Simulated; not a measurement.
# Li_Si (+1) in a 72-atom cell of SiO2 (P3_121)

Wanted: the geometry of Li_Si at charge +1 in SiO2 (P3_121), and the states that it brings. We take a cell of 72 host atoms with 1 Si taken out and 1 Li put in.

Program: an electronic-structure code. Level of theory: plane-wave PAW DFT, r2SCAN; relaxation and single points of a defect supercell at fixed charge in a uniform background. Results are calculated unless marked as measured.

**1. The starting structure**

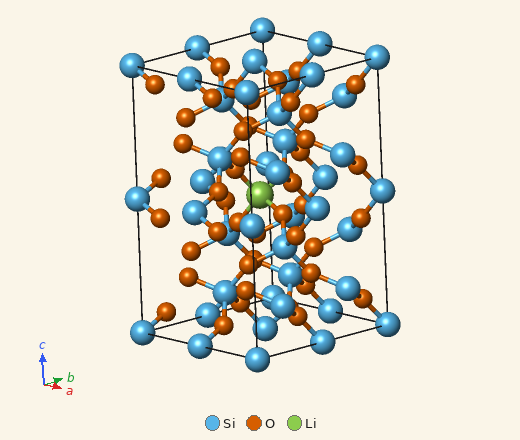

The starting structure, seen slightly off an axis (silicon blue, oxygen orange, lithium green). Bonds to atoms that aren't drawn are left out. Some periodic images of atoms are drawn too.

The cell holds 72 atoms: 23 Si, 48 O and 1 Li. Its edges and angles: a = 9.842 Å, b = 9.842 Å, c = 10.833 Å, α = 90.0°, β = 90.0°, γ = 120.0°. It derives from SiO2 (space group P3_121). Nearest the centre at fractional (0.266, 0.266, 0.500): Li10 at 0.00 Å, O9 at 1.61 Å, O14 at 1.61 Å, O16 at 1.62 Å, O4 at 1.62 Å, Si30 at 3.06 Å, Si38 at 3.06 Å, Si12 at 3.06 Å. The cell carries charge +1.

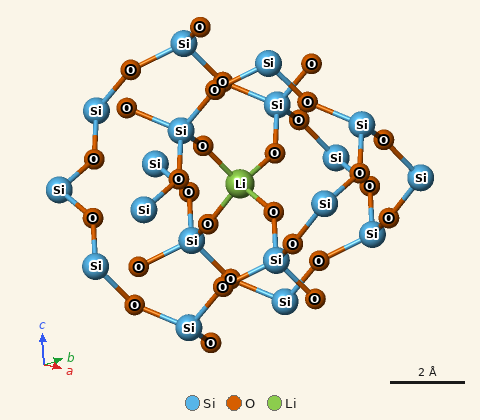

The atoms within 5 Å of the centre.

Screening for the image-charge correction: ε∞ = (2.49, 2.49, 2.52), ε0 = (4.64, 4.64, 4.86), computed on the host (DFPT, PBEsol, on the r2SCAN cell), and a cell off the functional's own equilibrium shifts the ionic part.

The cell's shortest repeat is 9.8 Å.

The total moment is held at 2 μB.

**2. Geometry, r2SCAN**

Each atom starts 0.05 Å or so off its site in a random direction: a symmetric start keeps its symmetry, and would miss off-centre moves and Jahn–Teller distortions. Forces are taken at one point at (¼, ¼, ¼). The cell holds 1 electron fewer than the neutral one, with a uniform background that keeps it neutral on the whole. The moment is locked at 2 μB to get this spin state; other moments, where tried, are runs of their own.

qp1_M2.relax/input.yaml

```yaml
crystal:
  lattice:
    - [9.84220413, 0.0, 0.0]
    - [-4.92110207, 8.52359881, 0.0]
    - [0.0, 0.0, 10.83306953]
  atoms:
    - { symbol: Si, position: [0.26551436, 0.26551436, 0.0] }
    - { symbol: Si, position: [0.0, 0.23448564, 0.33333333] }
    - { symbol: Si, position: [0.23448564, 0.0, 0.16666667] }
    - { symbol: O, position: [0.13451903, 0.2066065, 0.39229212] }
    - { symbol: O, position: [0.2933935, 0.42791253, 0.05895878] }
    - { symbol: O, position: [0.07208747, 0.36548097, 0.22562545] }
    - { symbol: O, position: [0.2066065, 0.13451903, 0.10770788] }
    - { symbol: O, position: [0.36548097, 0.07208747, 0.27437455] }
    - { symbol: O, position: [0.42791253, 0.2933935, 0.44104122] }
    - { symbol: Li, position: [0.26551436, 0.26551436, 0.5] }
    - { symbol: Si, position: [0.0, 0.23448564, 0.83333333] }
    - { symbol: Si, position: [0.23448564, 0.0, 0.66666667] }
    - { symbol: O, position: [0.13451903, 0.2066065, 0.89229212] }
    - { symbol: O, position: [0.2933935, 0.42791253, 0.55895878] }
    - { symbol: O, position: [0.07208747, 0.36548097, 0.72562545] }
    - { symbol: O, position: [0.2066065, 0.13451903, 0.60770788] }
    - { symbol: O, position: [0.36548097, 0.07208747, 0.77437455] }
    - { symbol: O, position: [0.42791253, 0.2933935, 0.94104122] }
    - { symbol: Si, position: [0.26551436, 0.76551436, 0.0] }
    - { symbol: Si, position: [0.0, 0.73448564, 0.33333333] }
    - { symbol: Si, position: [0.23448564, 0.5, 0.16666667] }
    - { symbol: O, position: [0.13451903, 0.7066065, 0.39229212] }
    - { symbol: O, position: [0.2933935, 0.92791253, 0.05895878] }
    - { symbol: O, position: [0.07208747, 0.86548097, 0.22562545] }
    - { symbol: O, position: [0.2066065, 0.63451903, 0.10770788] }
    - { symbol: O, position: [0.36548097, 0.57208747, 0.27437455] }
    - { symbol: O, position: [0.42791253, 0.7933935, 0.44104122] }
    - { symbol: Si, position: [0.26551436, 0.76551436, 0.5] }
    - { symbol: Si, position: [0.0, 0.73448564, 0.83333333] }
    - { symbol: Si, position: [0.23448564, 0.5, 0.66666667] }
    - { symbol: O, position: [0.13451903, 0.7066065, 0.89229212] }
    - { symbol: O, position: [0.2933935, 0.92791253, 0.55895878] }
    - { symbol: O, position: [0.07208747, 0.86548097, 0.72562545] }
    - { symbol: O, position: [0.2066065, 0.63451903, 0.60770788] }
    - { symbol: O, position: [0.36548097, 0.57208747, 0.77437455] }
    - { symbol: O, position: [0.42791253, 0.7933935, 0.94104122] }
    - { symbol: Si, position: [0.76551436, 0.26551436, 0.0] }
    - { symbol: Si, position: [0.5, 0.23448564, 0.33333333] }
    - { symbol: Si, position: [0.73448564, 0.0, 0.16666667] }
    - { symbol: O, position: [0.63451903, 0.2066065, 0.39229212] }
    - { symbol: O, position: [0.7933935, 0.42791253, 0.05895878] }
    - { symbol: O, position: [0.57208747, 0.36548097, 0.22562545] }
    - { symbol: O, position: [0.7066065, 0.13451903, 0.10770788] }
    - { symbol: O, position: [0.86548097, 0.07208747, 0.27437455] }
    - { symbol: O, position: [0.92791253, 0.2933935, 0.44104122] }
    - { symbol: Si, position: [0.76551436, 0.26551436, 0.5] }
    - { symbol: Si, position: [0.5, 0.23448564, 0.83333333] }
    - { symbol: Si, position: [0.73448564, 0.0, 0.66666667] }
    - { symbol: O, position: [0.63451903, 0.2066065, 0.89229212] }
    - { symbol: O, position: [0.7933935, 0.42791253, 0.55895878] }
    - { symbol: O, position: [0.57208747, 0.36548097, 0.72562545] }
    - { symbol: O, position: [0.7066065, 0.13451903, 0.60770788] }
    - { symbol: O, position: [0.86548097, 0.07208747, 0.77437455] }
    - { symbol: O, position: [0.92791253, 0.2933935, 0.94104122] }
    - { symbol: Si, position: [0.76551436, 0.76551436, 0.0] }
    - { symbol: Si, position: [0.5, 0.73448564, 0.33333333] }
    - { symbol: Si, position: [0.73448564, 0.5, 0.16666667] }
    - { symbol: O, position: [0.63451903, 0.7066065, 0.39229212] }
    - { symbol: O, position: [0.7933935, 0.92791253, 0.05895878] }
    - { symbol: O, position: [0.57208747, 0.86548097, 0.22562545] }
    - { symbol: O, position: [0.7066065, 0.63451903, 0.10770788] }
    - { symbol: O, position: [0.86548097, 0.57208747, 0.27437455] }
    - { symbol: O, position: [0.92791253, 0.7933935, 0.44104122] }
    - { symbol: Si, position: [0.76551436, 0.76551436, 0.5] }
    - { symbol: Si, position: [0.5, 0.73448564, 0.83333333] }
    - { symbol: Si, position: [0.73448564, 0.5, 0.66666667] }
    - { symbol: O, position: [0.63451903, 0.7066065, 0.89229212] }
    - { symbol: O, position: [0.7933935, 0.92791253, 0.55895878] }
    - { symbol: O, position: [0.57208747, 0.86548097, 0.72562545] }
    - { symbol: O, position: [0.7066065, 0.63451903, 0.60770788] }
    - { symbol: O, position: [0.86548097, 0.57208747, 0.77437455] }
    - { symbol: O, position: [0.92791253, 0.7933935, 0.94104122] }
  host:
    repeats: [2, 2, 2]
    atoms:
      - { symbol: Si, position: [0.53102872, 0.53102872, 0.0] }
      - { symbol: Si, position: [0.0, 0.46897128, 0.66666667] }
      # ... 7 more atoms of the perfect host
total_charge: 1
basis:
  ecutwfc: 500
  xc_grid: 2
hamiltonian:
  xc: r2scan
  pseudopotentials: { kind: paw, paw: { folder: soft_1 } }
kpoints:
  mp_grid: { grid: [1, 1, 1], shift: [0.25, 0.25, 0.25] }
magnetization:
  spin_polarized: true
  initial_magnetization: 2
  spin_locking: { lock_magnetization: hard }
scf:
  occupations: { method: fixed }
  max_iter: 100
output:
  forces: true
  charged_corrections:
    epsilon: [2.49, 2.49, 2.52]
    static_epsilon: [4.64, 4.64, 4.86]
    defect_position: [0.265514, 0.265514, 0.5]
relax:
  f_tol: 0.02
  max_steps: 80
  random_displacement: { amplitude: 0.05, seed: 3982 }
checkpoint:
  write: "../qp1_M2.relax.run"
  compress: false
  write_wavefunctions: true
  write_every: 100000
```

Run with:

```sh
dft run input.yaml --threads 4 --pin off --max-ram 15073MiB --backend cpu --events-out ev --progress --plain --runs-dir out
```

Numbers of over 12 decimals in the logs are rounded to 6 here.

Log:

```text
[... repeated set-up lines and file paths are left out, and long positions are rounded to six places ...]
Warning: This run holds its total moment fixed (magnetization.spin_locking.lock_magnetization: hard) and mixes its density by anderson or broyden (scf.mixing.algorithm, typed or taken by auto). [...]
Engine: dft, aarch64-unknown-linux-gnu
Pseudopotentials: kind: paw
Pseudopotential: Si, paw, valence charge 4, recommended cutoff 500 eV (meta_gga), soft_1/Si.paw
Pseudopotential: O, paw, valence charge 6, recommended cutoff 500 eV (meta_gga), soft_1/O.paw
Pseudopotential: Li, paw, valence charge 3, recommended cutoff 500 eV (meta_gga), soft_1/Li.paw
Functional definition: r2SCAN
  parameter k0 = 0.174
  parameter k1 = 0.065
  parameter a1 = 4.9479
  exchange = r2scan_x(k0 = k0, k1 = k1, a1 = a1)
  correlation = r2scan_c
Crystal: 72 atoms, lattice volume = 908.797 Å³
Basis set: ecut = 500 eV, 23025 PW (Γ), exchange–correlation on 144×144×160 points (8 copies of the dense FFT grid, shifted against one another)
Bands: 264, of which v1, the nominal top of the filled ones, is band 191 counted from 1 (190 counted from 0)
Symmetry: 1 space group operations
k-points: 1
Non-local potential: Si, projectors of the file, l = 0: 2, l = 1: 2, l = 2: 1
Non-local potential: O, projectors of the file, l = 0: 2, l = 1: 2, l = 2: 1
Non-local potential: Li, projectors of the file, l = 0: 3, l = 1: 2, l = 2: 1
PAW form: soft (Blöchl's): semilocal exchange-correlation on the pseudo side does not see the compensation charge
PAW frozen core: Si, regenerated for the run's functional (the file was generated under x = pbe(κ = 0.804, μ = 0.219515), c = pbe(β = 0.066725))
PAW frozen core: O, regenerated for the run's functional (the file was generated under x = pbe(κ = 0.804, μ = 0.219515), c = pbe(β = 0.066725))
PAW one-centre angular grid: Si, 302 points (default); XC on 160 Gauss nodes
PAW one-centre angular grid: O, 302 points (default); XC on 160 Gauss nodes
PAW one-centre angular grid: Li, 302 points (default); XC on 295 of its mesh's 2161 points in the sphere
Initial density: superposition of atomic densities (chi_scale 0.1, normalization cell, long waves kept (reshape's long-wave potential 0.05 eV rms))
Starting moments: Σ|m| = 2 μB on 72 of 72 sites
Initial wavefunctions: pseudopotential atomic-orbital guess
Functional: x = r2scan, c = r2scan; τ floored in thin density (d = 2e-4 eV/Å³)
SCF iter   1: F=—  HF=-42306.241580 eV  |F-HF|=—  |Δ(HF+E_count)|=         —  Δρ=6.90e-2 (↑6.81e-2 ↓6.90e-2)  dr2=1.58e2  dr2_τ=4.14e0  dr2_m=7.22e-1  M=2.000 μB ∫|m|=2.045 μB  β_m=1.20  ethr=3.10e-3  ⟨swp⟩=5.0  Hψ=1718  notcnv=0  defer=136
preconditioner: auto → Resta (q_TF=auto, 2.361 Å⁻¹)  ε∞=2.6  [insulator: Δε(μ)=0.122 eV  Ē_g=18.956 eV  n_scr=212 (ndim 8)  ℏωp=24.0 eV  f_vac=0.004  ε∞_Penn≈2.6]
spin=Collinear: Resta preconditioning applied to the charge; magnetization (m = ρ↑ − ρ↓) channel mixes plain (no charge-response kernel on spin).
SCF iter   2: F=—  HF=-42279.392015 eV  |F-HF|=—  |Δ(HF+E_count)|=    2.68e1  Δρ=4.40e-2 (↑3.60e-2 ↓4.40e-2)  dr2=5.98e1  dr2_τ=9.57e-1  dr2_m=8.95e-1  M=2.000 μB ∫|m|=2.329 μB  β_m=1.20  ethr=3.10e-3  ⟨swp⟩=3.0  Hψ=937  notcnv=0  defer=141  κ⁻¹=1.0e0(r=1)
SCF iter   3: F=—  HF=-42275.787466 eV  |F-HF|=—  |Δ(HF+E_count)|=    3.60e0  Δρ=3.35e-2 (↑2.33e-2 ↓3.35e-2)  dr2=3.15e1  dr2_τ=5.36e-1  dr2_m=9.61e-1  M=2.000 μB ∫|m|=2.459 μB  β_m=1.20  ethr=3.10e-3  ⟨swp⟩=3.0  Hψ=769  notcnv=0  defer=141  κ⁻¹=3.8e-1(r=2)
SCF iter   4: F=—  HF=-42275.644375 eV  |F-HF|=—  |Δ(HF+E_count)|=   1.43e-1  Δρ=3.44e-2 (↑2.21e-2 ↓3.44e-2)  dr2=3.08e1  dr2_τ=5.52e-1  dr2_m=1.17e0  M=2.000 μB ∫|m|=2.347 μB  β_m=1.20  ethr=3.10e-3  ⟨swp⟩=2.5  Hψ=864  notcnv=0  defer=142  κ⁻¹=2.6e-1(r=3)
SCF iter   5: F=—  HF=-42275.024924 eV  |F-HF|=—  |Δ(HF+E_count)|=   6.19e-1  Δρ=1.87e-2 (↑1.70e-2 ↓1.87e-2)  dr2=1.11e1  dr2_τ=1.31e-1  dr2_m=3.87e-1  M=2.000 μB ∫|m|=3.113 μB  β_m=1.20  ethr=3.10e-3  ⟨swp⟩=2.0  Hψ=713  notcnv=0  defer=141  κ⁻¹=3.1e-2(r=4)
SCF iter   6: F=—  HF=-42274.771023 eV  |F-HF|=—  |Δ(HF+E_count)|=   2.54e-1  Δρ=1.40e-2 (↑1.40e-2 ↓1.38e-2)  dr2=4.28e0  dr2_τ=6.64e-2  dr2_m=2.09e-1  M=2.000 μB ∫|m|=3.582 μB  β_m=1.20  ethr=2.90e-3  ⟨swp⟩=1.5  Hψ=546  notcnv=0  defer=139  κ⁻¹=5.0e-3(r=5)
SCF iter   7: F=—  HF=-42274.977318 eV  |F-HF|=—  |Δ(HF+E_count)|=   2.06e-1  Δρ=9.37e-3 (↑8.64e-3 ↓9.37e-3)  dr2=1.43e0  dr2_τ=2.73e-2  dr2_m=5.43e-2  M=2.000 μB ∫|m|=3.956 μB  β_m=1.20  ethr=1.12e-3  ⟨swp⟩=2.5  Hψ=695  notcnv=0  defer=141  κ⁻¹=5.0e-3(r=6)
SCF iter   8: F=—  HF=-42275.245484 eV  |F-HF|=—  |Δ(HF+E_count)|=   2.68e-1  Δρ=1.21e-2 (↑1.21e-2 ↓4.62e-3)  dr2=1.91e0  dr2_τ=3.81e-2  dr2_m=3.25e-1  M=2.000 μB ∫|m|=3.509 μB  β_m=1.20  ethr=3.75e-4  ⟨swp⟩=2.5  Hψ=858  notcnv=0  defer=142  κ⁻¹=3.5e-3(r=7)
SCF iter   9: F=—  HF=-42275.445134 eV  |F-HF|=—  |Δ(HF+E_count)|=   2.00e-1  Δρ=1.19e-2 (↑1.19e-2 ↓5.86e-3)  dr2=1.88e0  dr2_τ=3.87e-2  dr2_m=3.80e-1  M=2.000 μB ∫|m|=3.689 μB  β_m=1.20  ethr=3.75e-4  ⟨swp⟩=2.0  Hψ=683  notcnv=0  defer=142  κ⁻¹=4.3e-4(r=8)
[...]
relax step   8: F+E_penalty+E_count = -42280.11234665 eV  Δ(F+E_penalty+E_count) = -1.179e-3 eV  max|allowed force component| = 4.282e-2 eV/Å  Δτ_max = 0.0291 Å  (12 SCF iters, accepted)
[...]
relax step   9: F+E_penalty+E_count = -42280.11283608 eV  Δ(F+E_penalty+E_count) = -4.894e-4 eV  max|allowed force component| = 1.415e-2 eV/Å  Δτ_max = 0.0099 Å  (10 SCF iters, accepted)
NSCF: frozen V_eff on 1 k-points
the band table was solved once a step of the walk had ended and its energy, with any forces and stress, was formed, with the checks that follow a solve (2899 applications of the Hamiltonian). They found nothing against the state; [...]
iter 1 solved again at ethr=2.61e-11 eV; its pass at ethr=3.10e-3 eV (dr2=9.95e-8 eV) is discarded
SCF iter   1: F=—  HF=-42280.112836 eV  |F-HF|=—  |Δ(HF+E_count)|=         —  Δρ=2.91e-6 (↑2.14e-6 ↓2.91e-6)  dr2=9.95e-8  dr2_τ=1.33e-9  dr2_m=1.93e-9  M=2.000 μB ∫|m|=4.371 μB  β_m=1.20  ethr=2.61e-11  ⟨swp⟩=1.0  Hψ=1468  notcnv=0
SCF iter   2: F=-42280.112836 eV  HF=-42280.112836 eV  |F-HF|=3.08e-8  |Δ(HF+E_count)|=   2.60e-8  Δρ=2.53e-6 (↑1.79e-6 ↓2.53e-6)  dr2=7.32e-8  dr2_τ=7.31e-10  dr2_m=1.51e-9  M=2.000 μB ∫|m|=4.371 μB  ethr=2.60e-11  ⟨swp⟩=3.0  Hψ=1109  notcnv=0
SCF 10 converged in 2 iterations: F = -42280.112836 eV  dr2 = 7.32e-8
NSCF: frozen V_eff on 1 k-points
the band table was solved once a step of the walk had ended and its energy, with any forces and stress, was formed, with the checks that follow a solve (1848 applications of the Hamiltonian). They found nothing against the state; [...]
SCF converged after 2 iterations
Stability not checked: this state was not tested for a lower state beside it, because the mixer in use, unlike msr1, does not test its closes by its own steps (another_mixer; see scf.mixing.algorithm and scf.lower_state_search)
Magnetization: 2.0000 μB (192.0000 up, 190.0000 down)
Absolute magnetization: 4.3701 μB (∫|ρ↑−ρ↓|, with the PAW one-centre terms)
Spin contamination: 1.0171 ħ² per cell (⟨S²⟩ above its minimum at these occupations)
Per-site moments (μB) at R_I (Å): [(-5.968383965910969e-5, 0.666001), (-0.00447212, 0.658146), (2.3154473335307617e-5, 0.664577), [... 69 left out ...]
Free energy (F): -42280.112836 eV
Harris-Foulkes:  -42280.112836 eV  (|F-HF|=3.08e-8)
Internal energy: -42280.112836 eV  (E = F + TS)
E sigma→0 (E₀):  -42280.112836 eV
Fermi energy:    1.835318 (↑ 1.828046, ↓ 1.835318) eV
--- Per-component energies (eV) ---
  E_band       = -2061.026293
  E_kinetic    = 9336.230172
  E_local      = -23394.441177  (includes V_loc(G=0)·N_el)
  E_nonlocal   = 2952.069061
  E_hartree    = 8549.798552
  E_xc         = -4661.802190
  E_vxc        = -6161.050641  (∫ρ·V_xc dr)
  E_paw        = -19903.931995  (= ΣΔE_a)
  E_vpaw       = -2279.838801  (= ΣTr[D̂ρ^β])
  E_aug_tail   = 0.013661  (compensation charges beyond the density's cutoff)
  E_vtau       = 386.394114  (kinetic-family band-sum trace: ∫τ·v_τ [+ j·A + Jᵃ·Aᵃ] dr)
  E_ewald      = -15154.757784
  E_core_change = -3.291135  (= ΣΔE_core)
  E_smearing   = -0.000000  (= −TS)
  E_closure    = -0.000000  (closes the sum)
  E_deformation_potential = 11.753852  (in the stress; not in F)
  Σ components = -42280.112836   (vs F -42280.112836, Δ=0.00e0)
--- Forces (eV/Å), atoms counted from 1 ---
  atom   1  Si    -0.00261639    -0.00540646    -0.00188624
  atom   2  Si     0.00011487     0.00031860    -0.00461281
  [... 1 atom left out ...]
  atom   4  O      0.00602647     0.00179454    -0.00071766
  [... 4 atoms left out ...]
  atom   9  O      0.00403691     0.00208690    -0.00001355
  atom  10  Li    -0.01070612     0.00649201     0.00751616
  [... 1 atom left out ...]
  atom  12  Si    -0.00412211    -0.00616689     0.00801354
  [... 1 atom left out ...]
  atom  14  O      0.00623929    -0.00604166    -0.00944460
  [... 1 atom left out ...]
  atom  16  O     -0.00589166     0.00830234     0.00000892
  [... 13 atoms left out ...]
  atom  30  Si     0.00119243    -0.01245440     0.01397293
  [... 1 atom left out ...]
  atom  32  O      0.00388689    -0.00580791    -0.00519377
  [... 5 atoms left out ...]
  atom  38  Si    -0.00193243    -0.00421192    -0.01417554
  [... 34 atoms left out ...]
  max |Σ_I F_I| component: 1.72e-3 eV/Å
--- Charged-cell corrections in eV (Makov–Payne, q = +1.000 e, ε = [4.640, 4.640, 4.860]) ---
  F (periodic)     = -42280.112836  (uncorrected; the corrections below are reported, never added to it)
  E_corr1          = +0.447975  (monopole, q²α_M/2ε̄L, of the cell on which ε is isotropic)
  F Makov-Payne    = -42279.664862  (F + E_corr1; no measured alignment; for a localised charge, not one spread in a band: unchecked)
  no potential alignment in this run, which stands beside a crystal: run the host's input off dft write-host-input, and read the two finished runs by dft place-levels (neither reads a slab, a wire or a sheet, whose cell leaves a vacuum)
--- Band table (eV) ---
  k-point 0 ↑: bands = ["-40.6465", "-18.3666", "-18.2991", "-18.1873", [... 256 left out ...] "14.7938", "14.8464", "14.8893", "14.9045"]
  k-point 0 ↓: bands = ["-40.6527", "-18.3320", "-18.2347", "-18.1253", [... 256 left out ...] "14.8182", "14.8560", "14.9096", "14.9403"]
--- Relaxed structure (9 steps of the walk, 8 accepted, 0 SCFs on fresh bases) ---
  F+E_penalty+E_count = -42280.11283608 eV   max|allowed force component| = 1.415e-2 eV/Å
  atoms:
    - { symbol: Si, position: [0.271973, 0.272165, -0.000129] }
    - { symbol: Si, position: [-0.010475, 0.227691, 0.326512] }
    [... 1 atom left out ...]
    - { symbol: O, position: [0.130966, 0.194710, 0.373129] }
    [... 4 atoms left out ...]
    - { symbol: O, position: [0.471306, 0.314782, 0.435523] }
    - { symbol: Li, position: [0.282755, 0.281652, 0.500384] }
    [... 1 atom left out ...]
    - { symbol: Si, position: [0.227074, -0.010646, 0.673573] }
    [... 1 atom left out ...]
    - { symbol: O, position: [0.313667, 0.469947, 0.564285] }
    [... 1 atom left out ...]
    - { symbol: O, position: [0.193080, 0.130089, 0.627125] }
    [... 13 atoms left out ...]
    - { symbol: Si, position: [0.225864, 0.513806, 0.674797] }
    [... 1 atom left out ...]
    - { symbol: O, position: [0.289964, 0.934452, 0.557228] }
    [... 5 atoms left out ...]
    - { symbol: Si, position: [0.513848, 0.226291, 0.324716] }
    [... 34 atoms left out ...]
```

Wall time 12 min (4 threads of Arm Neoverse V1, shared host); peak memory 3.6 GiB.

(Continued in part 2 of 2.)

[Logs are printed without paths, hosts, clocks, repeated set-up lines and the standing remarks that a program may print on its own settings, such as how far it seeks lower states.]

[Hosts, paths, dates, database ids (printed as entryN), source tags and the programs' standing remarks are cut or masked in the printed files.]

[A defect's name tells the site on which it was built; relaxed atoms can leave that site.]

[For some hosts the program warned that the k-mesh of the response run may be too coarse for force constants and the static dielectric constant; such warnings are not shown here.]
